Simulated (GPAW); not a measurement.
# SrCl2: converging an optical spectrum

Which mesh, basis and number of bands does the spectrum of SrCl2 need?

Calculated with GPAW 26.7.0; DFT, PBE, plane-wave PAW (GPAW data sets), scalar-relativistic, RPA, optical limit.

### 1. The starting structure

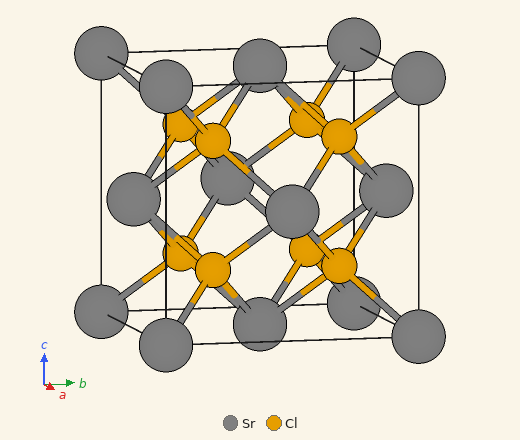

The starting structure, seen slightly off an axis (strontium grey, chlorine orange). This picture shows the conventional cell, with its axes. Some periodic images of atoms are drawn too.

As a file:

```cif
data_structure
_symmetry_space_group_name_H-M 'Fm-3m'
_symmetry_Int_Tables_number 225
_cell_length_a 6.9767
_cell_length_b 6.9767
_cell_length_c 6.9767
_cell_angle_alpha 90.000
_cell_angle_beta 90.000
_cell_angle_gamma 90.000
_cell_volume 339.59
loop_
_atom_site_label
_atom_site_type_symbol
_atom_site_symmetry_multiplicity
_atom_site_Wyckoff_symbol
_atom_site_fract_x
_atom_site_fract_y
_atom_site_fract_z
_atom_site_occupancy
Sr1 Sr 4 a 0.00000 0.00000 0.00000 1
Cl1 Cl 8 c 0.25000 0.25000 0.75000 1
```

### 2. Ground state

First the ground state: is it a metal or has it a gap?

gs.py

```python
from ase import Atoms
from ase.dft.bandgap import bandgap
from gpaw import GPAW, PW, FermiDirac

atoms = Atoms(['Sr', 'Cl', 'Cl'],
              cell=[[0.000000000000, 3.488350000000, 3.488350000000],
                    [3.488350000000, 0.000000000000, 3.488350000000],
                    [3.488350000000, 3.488350000000, 0.000000000000]],
              scaled_positions=[[0.000000000000, 0.000000000000, 0.000000000000],
                                [0.750000000000, 0.750000000000, 0.750000000000],
                                [0.250000000000, 0.250000000000, 0.250000000000]],
              pbc=[True, True, True])
atoms.calc = GPAW(mode=PW(500), xc='PBE', kpts={'size': (6, 6, 6), 'gamma': True},
                  occupations=FermiDirac(0.05), maxiter=150, txt='gs.txt')
print('energy (eV)', atoms.get_potential_energy())
print('Fermi level (eV)', atoms.calc.get_fermi_level())
print('valence electrons', atoms.calc.get_number_of_electrons())
print('gap (eV)', bandgap(atoms.calc, output=None)[0])
print('direct gap (eV)', bandgap(atoms.calc, direct=True, output=None)[0])
atoms.calc.write('gs.gpw')
```

On the command line:

```sh
$ OMP_NUM_THREADS=1 python gs.py
```

Numbers of over 12 decimals in the logs are rounded to 6 here.

Output:

```text
__  _  _
 | _ |_)|_||  |
 |__||  | ||/\| - 26.7.0

Versions:
  Python: 3.12.14
  ASE:    3.29.0
  Numpy:  2.5.5
  Scipy:  1.18.1
  Libxc:  7.0.0

Input parameters:
  mode=PW(ecut=500.0),
  kpts=MonkhorstPack(size=(6, 6, 6), gamma=True),
  maxiter=150,
  occupations=Occupations(name='fermi-dirac', width=0.05, fixmagmom=False),
  xc=XC(name='PBE')

Diagonalizing LCAO Hamiltonian
Converting LCAO to pw mode

[...]
|         11 |         1.345 |     2.000 |
|         12 |         7.025 |     0.000 |

Gap: 5.346 eV
Transition (v -> c):
  (s=0, k=12, n=11, [0.50, 0.50, 0.00]) -> (s=0, k=0, n=12, [0.00, 0.00, 0.00])
Direct/indirect transitions are different
Direct gap: 5.521 eV
Transition at: (s=0, k=12, n=11, [0.50, 0.50, 0.00])

--- standard output ---
energy (eV) -12.766364
Fermi level (eV) 3.850994
valence electrons 24.0
gap (eV) 5.345544
direct gap (eV) 5.520842
[key lines of the parts left out:]
Converged in 8 steps
Free energy:     -12.766364
dipole moment: (-27.394538, -27.394538, -27.394538)  # |e|*Ang
```

Elapsed: 11 s, on 1 thread of Arm Neoverse V1, shared host; peak memory 0.15 GiB.

There is a gap, 5.35 eV on this mesh (points off the mesh can give less), so no carriers' term is needed.

### 3. Bands for the response

At the fixed density, many empty bands are solved on the mesh of the response, since the spectrum sums over them.

nscf.py

```python
from ase.dft.bandgap import bandgap
from gpaw import GPAW, FermiDirac

calc = GPAW('gs.gpw').fixed_density(kpts={'size': (9, 9, 9), 'gamma': True}, nbands=83, convergence={'bands': 77},
                                    occupations=FermiDirac(0.001), txt='nscf.txt')
print('gap (eV)', bandgap(calc, output=None)[0])
print('direct gap (eV)', bandgap(calc, direct=True, output=None)[0])
print('top band over the Fermi level (eV)', min(calc.get_eigenvalues(kpt=k)[76] for k in range(len(calc.get_ibz_k_points()))) - calc.get_fermi_level())
calc.write('full.gpw', mode='all')
```

On the command line:

```sh
$ OMP_NUM_THREADS=1 python nscf.py
```

Output:

```text
Diagonalizing LCAO Hamiltonian
Converting LCAO to pw mode
convergence criteria:
- Maximum integral of absolute [eigenst]ate change: 4e-08 eV^2 / valence electron
maximum number of iterations: 150

SCF iterations
|iter     |      energy | eigst |  dens |
|iter:   1||             | +3.99 |       |
|iter:   2||             | +2.81 |       |
|iter:   3||             | +1.80 |       |
[...]
|iter:  16||             | -6.95 |       |
|iter:  17||             | -7.29 |       |
|iter:  18||             | -7.66c|       |
SCF steps: 18
  __  _  _
 | _ |_)|_||  |
 |__||  | ||/\| - 26.7.0

Versions:
  Python: 3.12.14
  ASE:    3.29.0
  Numpy:  2.5.5
  Scipy:  1.18.1
  Libxc:  7.0.0

Input parameters:
  mode=PW(ecut=500.0),
  convergence={'bands': 77},
  gpts=array([27, 27, 27]),
  kpts=MonkhorstPack(size=(9, 9, 9), gamma=True),
  maxiter=150,
  nbands=83,
  occupations=Occupations(name='fermi-dirac', width=0.001, fixmagmom=False),
  parallel={},
  xc=XC(name='PBE')

--- standard output ---
gap (eV) 5.365803
direct gap (eV) 5.642991
top band over the Fermi level (eV) 41.400777
```

Elapsed: 4.2 min, on 1 thread; peak memory 0.27 GiB.

### 4. Dielectric function, RPA

Local fields let the induced charge screen the field inside the cell, which as a rule lowers ε, most along directions where the density is uneven.

df.py

```python
from gpaw.response.df import DielectricFunction

df = DielectricFunction('full.gpw', frequencies={'type': 'nonlinear', 'domega0': 0.03, 'omega2': 8},
                        ecut=60,
                        eta=0.15,
                        nbands=77,
                        txt='df.txt')
for direction in ['x']:
    df.get_dielectric_function(xc='RPA', direction=direction, filename=f'df_{direction}.csv')
```

On the command line:

```sh
$ OMP_NUM_THREADS=1 python df.py
```

Output:

```text
Using integrator: PointIntegrator
NonLinearFrequencyDescriptor(from 0.000 to 78.754 eV, 518 points)
Nonperiodic BCs:  [False False False]
Using integrator: PointIntegrator
NonLinearFrequencyDescriptor(from 0.000 to 78.754 eV, 518 points)
Nonperiodic BCs:  [False False False]

Calculating chi0 body with:
    Ground state adapter containing:
    Number of spins: 1
    Number of kpoints: 729
    Number of irreducible kpoints: 35
    Number of completely occupied states: 12
    Number of partially occupied states: 12

    Linear response parametrization:
    q_c: [0.0, 0.0, 0.0]
[...]
Calculating chi0 optical extensions with:
    Ground state adapter containing:
    Number of spins: 1
    Number of kpoints: 729
    Number of irreducible kpoints: 35
    Number of completely occupied states: 12
    Number of partially occupied states: 12

    Linear response parametrization:
    Number of frequency points: 518
    Planewave cutoff: 60.0
    Number of bands: 77
    Number of planewaves: 89
    Broadening (eta): 0.15
Integrating chi0 head and wings.

Symmetries of q_c:
    Direct symmetries (Uq -> q): 48
    Indirect symmetries (TUq -> q): 0
In total 48 allowed symmetries.

35 groups of equivalent kpoints. 95.198903% reduction.

Integral kind: spectral function wings
```

Elapsed: 37 s, on 1 thread; peak memory 0.41 GiB.

Values under the direct gap are tails of Lorentzian lines. Table of Im ε, E ∥ x by photon energy; read off at these points:

| photon energy (eV) | Im ε, E ∥ x |
| --- | --- |
| 0.0 | 0 |
| 1.0 | 0.00589 |
| 2.0 | 0.0130 |
| 3.0 | 0.0231 |
| 4.0 | 0.0414 |
| 5.0 | 0.0883 |
| 6.0 | 0.676 |
| 7.0 | 2.11 |
| 7.8 | 4.85 |
| 8.0 | 4.53 |
| 9.0 | 2.57 |
| 9.5 | 2.94 |
| 10.0 | 2.70 |
| 11.0 | 1.34 |
| 12.0 | 1.39 |
| 13.0 | 1.42 |
| 14.0 | 1.10 |

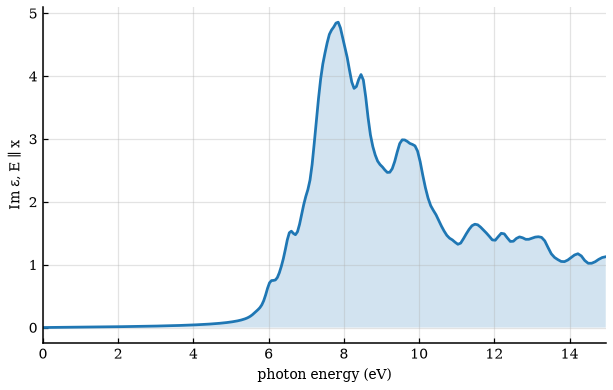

Im ε, E ∥ x, plotted against photon energy.

The Im ε, E ∥ x has its highest peak at 7.85 eV. 

### 5. K-mesh of the sum at mesh points

A plain sum over mesh points converges slowly, because sharp features of the joint density of states are sampled at few places.

Changes to df.py since step 4:

```diff
@@ -5,3 +5,3 @@
                         eta=0.15,
-                        nbands=77,
+                        nbands=53,
                         txt='df.txt')
```

Each run of this series follows a band step on its own mesh, and only the first axis is run.

| k-mesh of the sum at mesh points | electronic dielectric constant ε∞, mean over x, y and z (by symmetry where fewer were run) | against the last (%) | curve against the last (%) | time | memory (GiB) |
| --- | --- | --- | --- | --- | --- |
| 4×4×4 | 2.718 | -0.17 | 15.4 | 41 s | 0.4 |
| 5×5×5 | 2.716 | -0.22 | 9.8 | 47 s | 0.4 |
| 6×6×6 | 2.716 | -0.22 | 6.0 | 73 s | 0.4 |
| 9×9×9 | 2.722 | +0.00 | 0.0 | 4.8 min | 0.41 |

The curve's departure is the area between Im ε of a run and of the last, over the area under the last, as far as both reach. Times are for 1 thread of Arm Neoverse V1, shared host, the bands' step included.

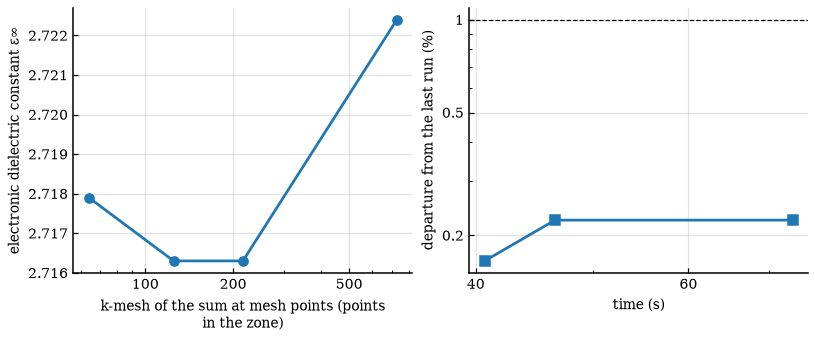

The result against the k-mesh of the sum at mesh points, and its departure from the last run against time; the dashed line marks 1 %.

The Im ε has structure finer than the step of the table below, so its rows give means over 1 eV, whole bins alone (the curve runs from 0 to 15.0 eV). Peaks (eV: height): 4×4×4 7.4: 4.49, 8.1: 5.33, 9.6: 3.30, 12.0: 2.14, 14.4: 1.55; 6×6×6 7.7: 5.42; 9×9×9 7.8: 4.86.

The runs together. Table of Im ε by photon energy; means over each step:

| photon energy (eV) | 4×4×4 | 6×6×6 | 9×9×9 |
| --- | --- | --- | --- |
| 1 | 0.00595 | 0.00592 | 0.00594 |
| 2 | 0.0131 | 0.0130 | 0.0131 |
| 3 | 0.0236 | 0.0234 | 0.0235 |
| 4 | 0.0433 | 0.0423 | 0.0423 |
| 5 | 0.121 | 0.0998 | 0.0965 |
| 6 | 0.577 | 0.659 | 0.634 |
| 7 | 2.69 | 2.34 | 2.43 |
| 8 | 4.17 | 4.41 | 4.37 |
| 9 | 2.81 | 2.84 | 2.84 |
| 10 | 2.44 | 2.50 | 2.51 |
| 11 | 1.48 | 1.50 | 1.49 |
| 12 | 1.64 | 1.41 | 1.48 |
| 13 | 1.28 | 1.46 | 1.40 |
| 14 | 1.07 | 1.05 | 1.10 |

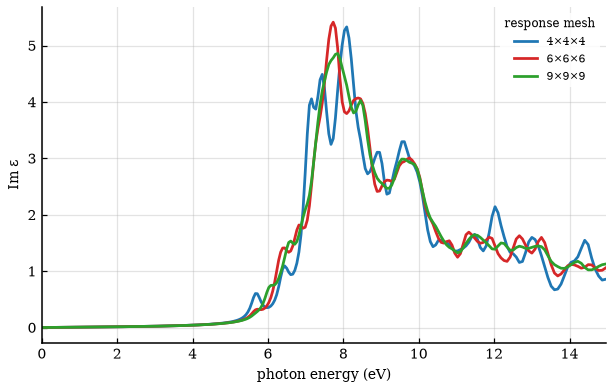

Im ε, plotted against photon energy.

Even the cheapest run, 4×4×4, lies within 1 % of the last. The curve still moves by 6 % between the last two runs.

### 6. Number of bands

Each empty band adds transitions at higher energy and a little to the static response.

Changes to df.py since step 5:

```diff
@@ -5,3 +5,3 @@
                         eta=0.15,
-                        nbands=53,
+                        nbands=17,
                         txt='df.txt')
```

The other runs of the series differ from it in this setting alone.

| number of bands | electronic dielectric constant ε∞, mean over x, y and z (by symmetry where fewer were run) | against the last (%) | time | memory (GiB) |
| --- | --- | --- | --- | --- |
| 17 bands | 2.256 | -17.14 | 4.3 min | 0.38 |
| 22 bands | 2.61 | -4.12 | 4.3 min | 0.38 |
| 32 bands | 2.699 | -0.86 | 4.4 min | 0.39 |
| 51 bands | 2.715 | -0.26 | 4.5 min | 0.4 |
| 77 bands | 2.722 | +0.00 | 4.8 min | 0.41 |

Times are for 1 thread of Arm Neoverse V1, shared host, the bands' step included.

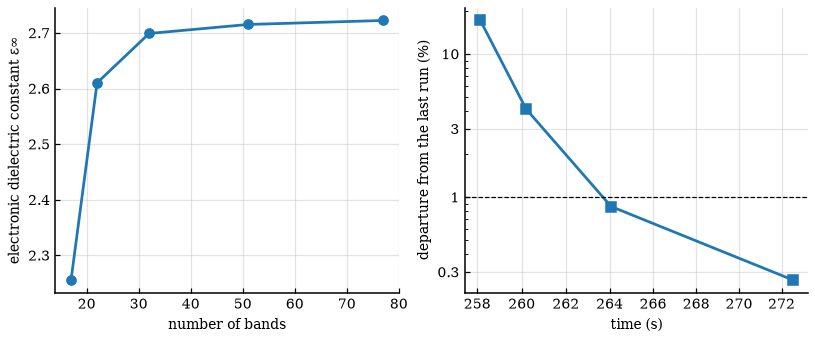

The result against the number of bands, and its departure from the last run against time; the dashed line marks 1 %.

The runs together. Im ε against photon energy; read off at these points:

| photon energy (eV) | 17 bands | 32 bands | 77 bands |
| --- | --- | --- | --- |
| 0.0 | 0 | 0 | 0 |
| 0.5 | 0.00270 | 0.00284 | 0.00288 |
| 1.0 | 0.00553 | 0.00581 | 0.00589 |
| 1.5 | 0.00865 | 0.00906 | 0.00918 |
| 2.0 | 0.0123 | 0.0128 | 0.0130 |
| 2.5 | 0.0166 | 0.0172 | 0.0175 |
| 3.0 | 0.0222 | 0.0228 | 0.0231 |
| 3.5 | 0.0296 | 0.0303 | 0.0307 |
| 4.0 | 0.0403 | 0.0409 | 0.0414 |

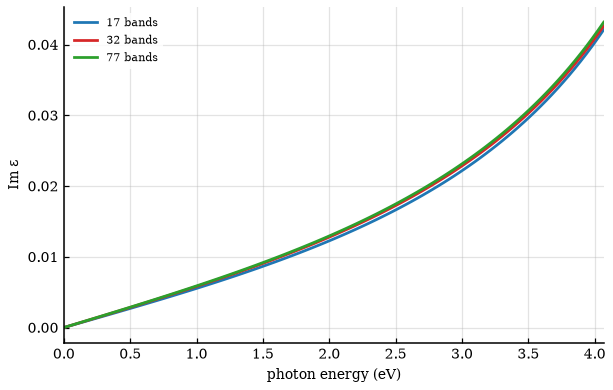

Im ε, plotted against photon energy.

From 32 bands on, the result stays within 1 % of the last run, at 92 % of its time.

### 7. Local-field cutoff

This series holds local fields. The dielectric matrix grows with this cutoff, and its cost grows faster.

df.py

```python
from gpaw.response.df import DielectricFunction

df = DielectricFunction('full.gpw', frequencies={'type': 'nonlinear', 'domega0': 0.03, 'omega2': 8},
                        ecut=10,
                        eta=0.15,
                        nbands=77,
                        txt='df.txt')
for direction in ['x']:
    df.get_dielectric_function(xc='RPA', direction=direction, filename=f'df_{direction}.csv')
```

The other runs of the series differ from it in this setting alone.

| local-field cutoff | electronic dielectric constant ε∞, mean over x, y and z (by symmetry where fewer were run) | against the last (%) | main peak (eV) | curve against the last (%) | time | memory (GiB) |
| --- | --- | --- | --- | --- | --- | --- |
| 10 eV | 3.17 | +17.05 | 7.63 | 40.4 | 4.7 min | 0.24 |
| 20 eV | 2.91 | +7.46 | 7.82 | 13.3 | 4.6 min | 0.24 |
| 40 eV | 2.727 | +0.68 | 7.82 | 3.5 | 4.7 min | 0.31 |
| 60 eV | 2.722 | +0.53 | 7.83 | 2.6 | 4.8 min | 0.41 |
| 100 eV | 2.71 | +0.08 | 7.84 | 0.5 | 5 min | 1 |
| 150 eV | 2.708 | +0.00 | 7.84 | 0.0 | 5.8 min | 2.9 |

Times are for 1 thread of Arm Neoverse V1, shared host, the bands' step included.

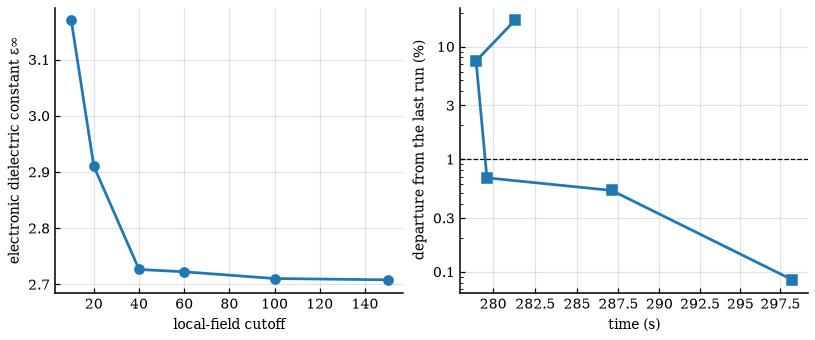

The result against the local-field cutoff, and its departure from the last run against time; the dashed line marks 1 %.

The Im ε has structure finer than the step of the table below, so its rows give means over 1 eV, whole bins alone (the curve runs from 0 to 15.0 eV). Peaks (eV: height): 10 eV 7.6: 6.93, 9.5: 4.22; 60 eV 7.8: 4.86; 150 eV 7.8: 4.78.

The runs together. Im ε against photon energy; means over each step:

| photon energy (eV) | 10 eV | 60 eV | 150 eV |
| --- | --- | --- | --- |
| 1 | 0.00795 | 0.00594 | 0.00580 |
| 2 | 0.0175 | 0.0131 | 0.0128 |
| 3 | 0.0314 | 0.0235 | 0.0228 |
| 4 | 0.0566 | 0.0423 | 0.0410 |
| 5 | 0.126 | 0.0965 | 0.0924 |
| 6 | 0.776 | 0.634 | 0.593 |
| 7 | 3.50 | 2.43 | 2.26 |
| 8 | 5.94 | 4.37 | 4.33 |
| 9 | 3.68 | 2.84 | 2.84 |
| 10 | 3.08 | 2.51 | 2.59 |
| 11 | 2.09 | 1.49 | 1.53 |
| 12 | 2.38 | 1.48 | 1.49 |
| 13 | 2.15 | 1.40 | 1.41 |
| 14 | 1.79 | 1.10 | 1.14 |

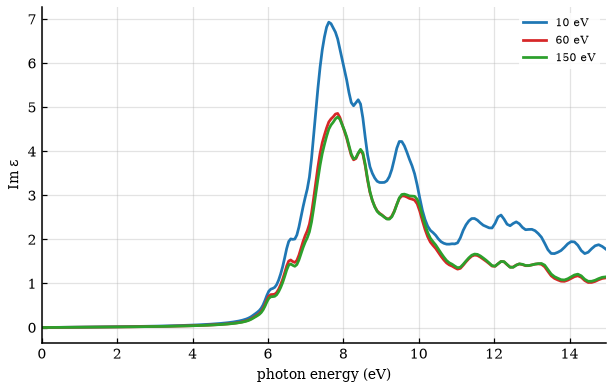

Im ε, plotted against photon energy.

From 40 eV on, the result stays within 1 % of the last run, at 81 % of its time. The whole curve is within 5 % from 40 eV on.

### 8. Results

| Quantity | Value |
| --- | --- |
| k-mesh of the sum at mesh points | 4×4×4 (2.718, 41 s) |
| number of bands | 32 bands (2.699, 4.4 min) |
| local-field cutoff | 40 eV (2.727, 4.7 min) |

In words: Settings that hold the static response within 1 %: number of bands: 32 bands; local-field cutoff: 40 eV; k-mesh of the sum at mesh points: 4×4×4. The static response is most sensitive to the number of bands, where the cheapest run is off by 17.1 %. For the whole curve within 5 %: local-field cutoff: 40 eV. Converging each setting alone doesn't prove that they hold together. Convergence concerns the numerics only. Excitons and phonon-assisted transitions are missing; PBE gaps are as a rule too small, which pulls the onset down and ε∞ up. The sum runs over mesh points, so small or evenly spaced maxima can still be ripples of the mesh.

[Machine, clock and banner lines and Python warnings are left out of the logs.]

[Logs are printed without paths, hosts, clocks, repeated set-up lines and the standing remarks that a program may print on its own settings, such as how far it seeks lower states.]

[Hosts, paths, dates, database ids (printed as entryN), source tags and the programs' standing remarks are cut or masked in the printed files.]
